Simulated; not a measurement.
SiC₂N₄: geometry relaxation (part 1 of 2)

System: SiC₂N₄ (Pn-3m, 14 atoms in the cell).
Method: DFT, PBE, plane-wave PAW, default files, scalar-relativistic, frozen cores, no spin polarisation.

Its volume is 1.04 times that of the source entry. It belongs to a series of runs on one base structure; here: volume scaled by 1.04, ions relaxed.

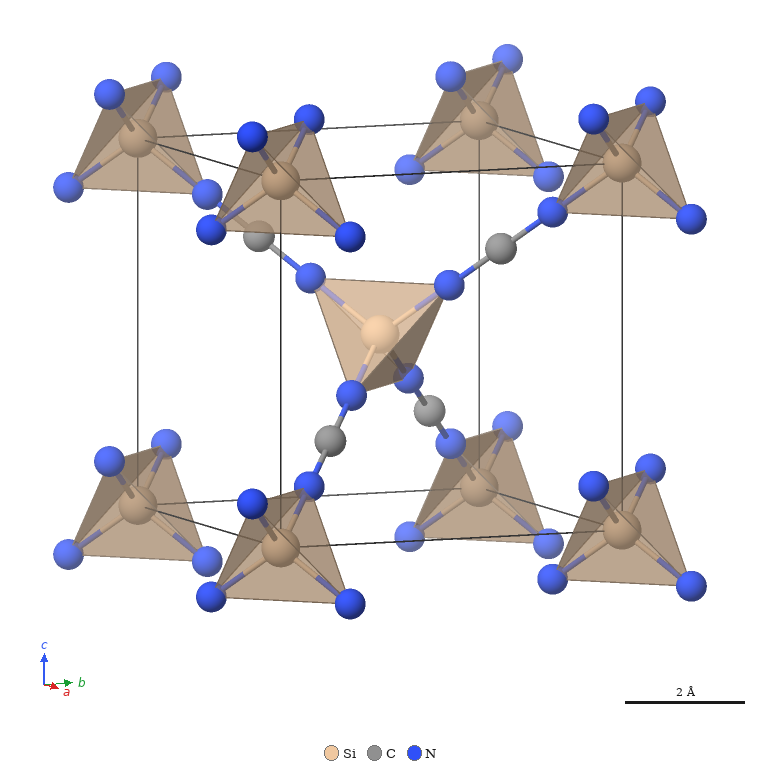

*The starting structure (polyhedral view of the cell of the calculation, seen slightly off an axis; polyhedra are completed across the faces of the cell).*

Results in brief

```tsv
quantity	value
outcome	converged
space group (tolerance 0.01 Å)	Pn-3m (224)
electrons treated	64
free energy	−5345.6667 eV
Fermi energy	2.523 eV
gap on the k-point mesh	4.24 eV
pressure	29.23 GPa
final volume	246.48 Å³
field gradient V_zz (10²¹ V/m²)	Si 0.0000, Si 0.0000, C −2.87, C −2.87, C −2.87, C −2.87, N 2.97, N 2.97 (the first 8 of 14 sites)
largest force (length of the vector) at the end, held atoms and coordinates included	0.001 eV/Å
final cell	a = 6.270 Å, b = 6.270 Å, c = 6.270 Å, α = 90.00°, β = 90.00°, γ = 90.00°
hardware	4 threads of Intel Xeon @ 2.50GHz (Skylake/Cascade Lake), 64 GiB of memory available, shared host
wall time	7.6 s (CPU time 26 s)
peak memory	0.7 GiB
```

Remarks

The source structure is a doubtful database entry. Warnings of the run: the SCF threshold is looser than advised for the printed stress. The cell is under a pressure of 29 GPa at this level, so it is not at its equilibrium volume.

The input
```yaml
crystal:
  lattice:
    - [6.2699369705, 0.0, 0.0]
    - [0.0, 6.2699369705, 0.0]
    - [0.0, 0.0, 6.2699369705]
  atoms:
    - { symbol: Si, position: [0.0, 0.0, 0.0] }
    - { symbol: Si, position: [0.5, 0.5, 0.5] }
    - { symbol: C, position: [0.75, 0.75, 0.75] }
    - { symbol: C, position: [0.75, 0.25, 0.25] }
    - { symbol: C, position: [0.25, 0.25, 0.75] }
    - { symbol: C, position: [0.25, 0.75, 0.25] }
    - { symbol: "N", position: [0.8567194644, 0.8567194644, 0.8567194644] }
    - { symbol: "N", position: [0.6432805356, 0.3567194644, 0.3567194644] }
    - { symbol: "N", position: [0.1432805356, 0.1432805356, 0.8567194644] }
    - { symbol: "N", position: [0.3567194644, 0.6432805356, 0.3567194644] }
    - { symbol: "N", position: [0.8567194644, 0.1432805356, 0.1432805356] }
    - { symbol: "N", position: [0.6432805356, 0.6432805356, 0.6432805356] }
    - { symbol: "N", position: [0.1432805356, 0.8567194644, 0.1432805356] }
    - { symbol: "N", position: [0.3567194644, 0.3567194644, 0.6432805356] }
kpoints:
  mp_grid: { grid: [5, 5, 5] }
scf:
  occupations: { method: fermi_dirac, width: 0.02 }
hamiltonian:
  xc: pbe
  pseudopotentials: { kind: paw, frozen_core: stored }
output:
  forces: true
  stress: true
  populations: true
  efg: { quadrupole_moments_barn: { "N": 0.02044 } }
  write_density: true
  write_potential: true
  elf: true
  volumetric_format: npy
relax:
  f_tol: 0.02
  max_steps: 60
```

Launched with:
```bash
dft run input.yaml --threads 4 --pin off --max-ram 8192MiB --backend cpu --events-out ev --progress --plain --runs-dir out
```

Output
```
Warning: output.stress: scf.convergence.dr2_threshold = 1e-7 eV (the SCF's general default) is looser than the 1.4e-9 eV advised for a printed stress (1e-10 eV for each atom of the cell: 14). What an SCF threshold leaves in a stress goes as its square root, and in the free energy as the threshold itself, and one threshold admits the most on a small cell: of the crystals measured, under no hybrid functional and no lock of the moments, on runs that ended without the residual-converged pass, on stresses that held no estimate of that error, the worst erred by over 100 MPa in a component at 1e-7 eV an atom and by under 5 at 1e-10. Every solve of this run answers to scf.convergence.dr2_threshold, and the tensor of one is reported: a single SCF on the reported geometry and on this run's grids (its basis.xc_grid and basis.ecutrho_ratio typed), with scf.convergence.dr2_threshold at 1.4e-9 eV or tighter, prints it and tightens no other solve. Else set scf.convergence.dr2_threshold to 1.4e-9 eV or tighter. The threshold is an SCF's pass mark: one that does not reach it within its budget of iterations ends unconverged, or closes short of it on a stop that the run arms, and scf.convergence.dr2_threshold's page says what that costs each kind of run
Engine: dft, x86_64-unknown-linux-gnu
Pseudopotentials: kind: paw
Pseudopotential: Si, paw, valence charge 4, recommended cutoff 420 eV (normal), Si.paw
Pseudopotential: C, paw, valence charge 4, recommended cutoff 420 eV (normal), C.paw
Pseudopotential: N, paw, valence charge 5, recommended cutoff 420 eV (normal), N.paw
Functional definition: PBE
  parameter kappa = 0.804
  parameter beta = 0.06672455060314922
  exchange = pbe_x(kappa = kappa, mu = beta*pi^2/3)
  correlation = pbe_c(beta = beta)
Crystal: 14 atoms, lattice volume = 246.484 Å³
Basis set: ecut = 420 eV, 4801 PW (Γ), exchange–correlation on 90×90×90 points (8 copies of the dense FFT grid, shifted against one another)
Bands: 46, of which v1, the nominal top of the filled ones, is band 32 counted from 1 (31 counted from 0)
Symmetry: 48 space group operations
Space group: Pn-3m (ITA 224), of the structure as read, at distance tolerance 6.3e-5 Å
k-points: 10 of 125
Non-local potential: Si, projectors of the file, l = 0: 2, l = 1: 2, l = 2: 2
Non-local potential: C, projectors of the file, l = 0: 2, l = 1: 2, l = 2: 1
Non-local potential: N, projectors of the file, l = 0: 2, l = 1: 2, l = 2: 1
PAW form: soft (Blöchl's): semilocal exchange-correlation on the pseudo side does not see the compensation charge
PAW one-centre angular grid: Si, 110 points (default); XC on 64 Gauss nodes
PAW one-centre angular grid: C, 110 points (default); XC on 64 Gauss nodes
PAW one-centre angular grid: N, 110 points (default); XC on 64 Gauss nodes
Initial density: superposition of atomic densities (neutral atoms: chi_scale 0, normalization atom), corrected by the library's trained network
Initial wavefunctions: pseudopotential atomic-orbital guess
Functional: x = pbe(κ = 0.804, μ = 0.2195149727645171), c = pbe(β = 0.06672455060314922)
SCF iter   1: F=—  HF=-5345.654952 eV  |F-HF|=—  |Δ(HF+E_count)|=         —  Δρ=4.70e-3  dr2=4.42e-2  ethr=1.77e-3  ⟨swp⟩=8.2  Hψ=2513  notcnv=0  defer=10
preconditioner: auto → Resta (q_TF=auto, 2.179 Å⁻¹)  ε∞=2.6  [insulator: Δε(μ)=4.200 eV  Ē_g=15.034 eV  σ=0.020 eV  W_gap=1.00  n_scr=32 (ndim 8)  ℏωp=18.9 eV  f_vac=0.365  D(μ)=0.00/eV (n_scr^D=0)  ε∞_Penn≈2.6]
SCF iter   2: F=—  HF=-5345.654325 eV  |F-HF|=—  |Δ(HF+E_count)|=   6.27e-4  Δρ=2.29e-3  dr2=8.26e-3  ethr=6.91e-5  ⟨swp⟩=2.9  Hψ=857  notcnv=0  defer=76
SCF iter   3: F=—  HF=-5345.657035 eV  |F-HF|=—  |Δ(HF+E_count)|=   2.71e-3  Δρ=4.90e-4  dr2=3.97e-4  ethr=1.29e-5  ⟨swp⟩=2.0  Hψ=688  notcnv=0  defer=76
SCF iter   4: F=—  HF=-5345.657281 eV  |F-HF|=—  |Δ(HF+E_count)|=   2.45e-4  Δρ=1.49e-4  dr2=5.18e-5  ethr=6.20e-7  ⟨swp⟩=2.0  Hψ=744  notcnv=0  defer=76
iter 5 did not close the SCF: its close was put off for the readings that it lacked (scf_convergence_deferred on its scf_iter line)
SCF iter   5: F=-5345.657307 eV  HF=-5345.657306 eV  |F-HF|=8.32e-7  |Δ(HF+E_count)|=   2.55e-5  Δρ=4.91e-5  dr2=6.54e-6  ethr=8.09e-8  ⟨swp⟩=2.0  Hψ=681  notcnv=0  defer=76
SCF iter   6: F=-5345.657309 eV  HF=-5345.657309 eV  |F-HF|=6.31e-8  |Δ(HF+E_count)|=   3.17e-6  Δρ=1.23e-5  dr2=4.96e-7  ethr=1.02e-8  ⟨swp⟩=8.8  Hψ=3251  notcnv=0
SCF 1 converged in 6 iterations: F = -5345.657309 eV  dr2 = 4.96e-7
  greatest PAW one-centre occupation: 0.828 electrons in one spin orbital (limit 2), on the N atom at site 12 (counted from 0), in its partial waves of l = 0
relax step   1: F+E_penalty+E_count = -5345.65730932 eV  Δ(F+E_penalty+E_count) = +0.000e0 eV  max|allowed force component| = 3.912e-1 eV/Å  Δτ_max = 0.0000 Å  (6 SCF iters, dr2 threshold 1.00e-5 eV, accepted)
Initial density: handed on by an earlier stage of this run
Initial wavefunctions: those handed on with the density
iter 1 solved again at ethr=8.33e-6 eV; its pass at ethr=3.10e-3 eV (dr2=5.33e-3 eV) is discarded
SCF iter   1: F=—  HF=-5345.668360 eV  |F-HF|=—  |Δ(HF+E_count)|=         —  Δρ=1.27e-3  dr2=5.51e-3  ethr=8.33e-6  ⟨swp⟩=2.0  Hψ=1297  notcnv=0  defer=76
preconditioner: auto → Resta (q_TF=auto, 2.179 Å⁻¹)  ε∞=2.6  [insulator: Δε(μ)=4.248 eV  Ē_g=15.078 eV  σ=0.020 eV  W_gap=1.00  n_scr=32 (ndim 8)  ℏωp=18.9 eV  f_vac=0.364  D(μ)=0.00/eV (n_scr^D=0)  ε∞_Penn≈2.6]
SCF iter   2: F=—  HF=-5345.666646 eV  |F-HF|=—  |Δ(HF+E_count)|=   1.71e-3  Δρ=4.03e-4  dr2=2.29e-4  ethr=8.33e-6  ⟨swp⟩=2.0  Hψ=683  notcnv=0  defer=76
SCF iter   3: F=—  HF=-5345.666592 eV  |F-HF|=—  |Δ(HF+E_count)|=   5.39e-5  Δρ=1.28e-4  dr2=1.86e-5  ethr=3.58e-7  ⟨swp⟩=2.0  Hψ=704  notcnv=0  defer=76
SCF iter   4: F=-5345.666588 eV  HF=-5345.666589 eV  |F-HF|=7.38e-7  |Δ(HF+E_count)|=   2.44e-6  Δρ=4.32e-5  dr2=2.91e-6  ethr=1.49e-8  ⟨swp⟩=11.0  Hψ=3266  notcnv=0
SCF 2 converged in 4 iterations: F = -5345.666588 eV  dr2 = 2.91e-6
relax step   2: F+E_penalty+E_count = -5345.66658848 eV  Δ(F+E_penalty+E_count) = -9.279e-3 eV  max|allowed force component| = 4.401e-2 eV/Å  Δτ_max = 0.0031 Å  (4 SCF iters, dr2 threshold 9.56e-6 eV, accepted)
SCF iter   1: F=—  HF=-5345.666833 eV  |F-HF|=—  |Δ(HF+E_count)|=         —  Δρ=1.84e-4  dr2=8.64e-5  ethr=1.38e-6  ⟨swp⟩=3.2  Hψ=936  notcnv=0  defer=76
preconditioner: auto → Resta (q_TF=auto, 2.179 Å⁻¹)  ε∞=2.6  [insulator: Δε(μ)=4.241 eV  Ē_g=15.078 eV  σ=0.020 eV  W_gap=1.00  n_scr=32 (ndim 8)  ℏωp=18.9 eV  f_vac=0.364  D(μ)=0.00/eV (n_scr^D=0)  ε∞_Penn≈2.6]
SCF iter   2: F=—  HF=-5345.666711 eV  |F-HF|=—  |Δ(HF+E_count)|=   1.22e-4  Δρ=6.64e-5  dr2=5.76e-6  ethr=1.35e-7  ⟨swp⟩=2.7  Hψ=857  notcnv=0  defer=76
SCF iter   3: F=—  HF=-5345.666710 eV  |F-HF|=—  |Δ(HF+E_count)|=   1.11e-6  Δρ=2.37e-5  dr2=7.59e-7  ethr=9.01e-9  ⟨swp⟩=2.0  Hψ=684  notcnv=0  defer=76
SCF iter   4: F=—  HF=-5345.666710 eV  |F-HF|=—  |Δ(HF+E_count)|=   7.37e-8  Δρ=5.96e-6  dr2=1.11e-7  ethr=1.56e-10  ⟨swp⟩=9.3  Hψ=2883  notcnv=0
SCF iter   5: F=-5345.666710 eV  HF=-5345.666710 eV  |F-HF|=2.13e-9  |Δ(HF+E_count)|=   6.73e-9  Δρ=1.42e-6  dr2=5.99e-9  ethr=1.56e-10  ⟨swp⟩=8.6  Hψ=2635  notcnv=0
SCF 3 converged in 5 iterations: F = -5345.666710 eV  dr2 = 5.99e-9
  greatest PAW one-centre occupation: 0.828 electrons in one spin orbital (limit 2), on the N atom at site 13 (counted from 0), in its partial waves of l = 0
relax step   3: F+E_penalty+E_count = -5345.66670967 eV  Δ(F+E_penalty+E_count) = -1.212e-4 eV  max|allowed force component| = 3.079e-4 eV/Å  Δτ_max = 0.0004 Å  (5 SCF iters, accepted)
```

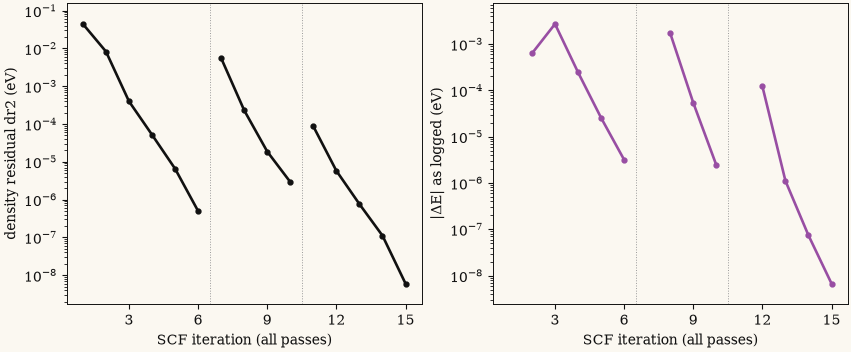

*Convergence of the self-consistent field: density residual dr2 and size of the energy change against the SCF iteration. The dotted lines part the SCF passes of the relaxation: geometry steps, rejected trials and re-solves on a re-selected basis.*

The passes take 6, 4 and 5 iterations.

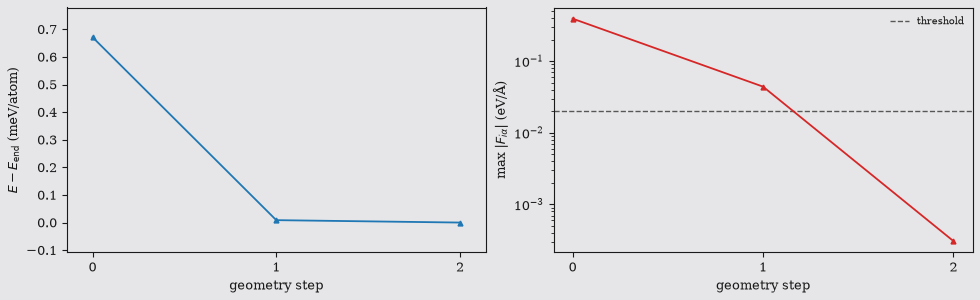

*Progress of the relaxation, step by step (the first geometry is step 0 here and step 1 in the log).*

Over 2 geometry steps the energy falls by 0.7 meV per atom. The largest force component goes from 0.39 to 0.00031 eV/Å. No atom moves by more than 0.005 Å. The cell stays as it was. The space group stays Pn-3m (No. 224).

```
NSCF: frozen V_eff on 10 k-points
the band table was solved once a step of the walk had ended and its energy, with any forces and stress, was formed, with the checks that follow a solve (2635 applications of the Hamiltonian). They found nothing against the state; the energy, forces and stress were not computed again (output.eigenvalues in the input reference)
SCF converged after 5 iterations
Free energy (F): -5345.666710 eV
Harris-Foulkes:  -5345.666710 eV  (|F-HF|=2.13e-9)
Internal energy: -5345.666710 eV  (E = F + TS)
E sigma→0 (E₀):  -5345.666710 eV
Fermi energy:    2.523355 eV
--- Per-component energies (eV) ---
  E_band       = -510.468395
  E_kinetic    = 1563.046269
  E_local      = -4964.518582  (includes V_loc(G=0)·N_el)
  E_nonlocal   = 553.831037
  E_hartree    = 1744.582637
  E_xc         = -788.258188
  E_vxc        = -947.320900  (∫ρ·V_xc dr)
  E_paw        = -2458.453952  (= ΣΔE_a)
  E_vpaw       = -204.671226  (= ΣTr[D̂ρ^β])
  E_aug_tail   = 0.000934  (compensation charges beyond the density's cutoff)
  E_ewald      = -995.896865
  E_smearing   = -0.000000  (= −TS)
  E_closure    = 0.000000  (closes the sum)
  Σ components = -5345.666710   (vs F -5345.666710, Δ=0.00e0)
--- Forces (eV/Å), atoms counted from 1 ---
  atom   1  Si     0.00000000    -0.00000000     0.00000000
  atom   2  Si     0.00000000     0.00000000     0.00000000
  atom   3  C     -0.00000000     0.00000000    -0.00000000
  atom   4  C     -0.00000000    -0.00000000     0.00000000
  atom   5  C     -0.00000000     0.00000000     0.00000000
  atom   6  C     -0.00000000    -0.00000000    -0.00000000
  atom   7  N     -0.00030786    -0.00030786    -0.00030786
  atom   8  N      0.00030786    -0.00030786    -0.00030786
  atom   9  N      0.00030786     0.00030786    -0.00030786
  atom  10  N     -0.00030786     0.00030786    -0.00030786
  atom  11  N     -0.00030786     0.00030786     0.00030786
  atom  12  N      0.00030786     0.00030786     0.00030786
  atom  13  N      0.00030786    -0.00030786     0.00030786
  atom  14  N     -0.00030786    -0.00030786     0.00030786
  max |Σ_I F_I| component: 2.37e-17 eV/Å
--- Stress (GPa, compression-positive) ---
       29.232870       0.000000      -0.000000
        0.000000      29.232870       0.000000
        0.000000       0.000000      29.232870
  P = ⅓ Tr σ = 29.2329 GPa (292.329 kbar)
```
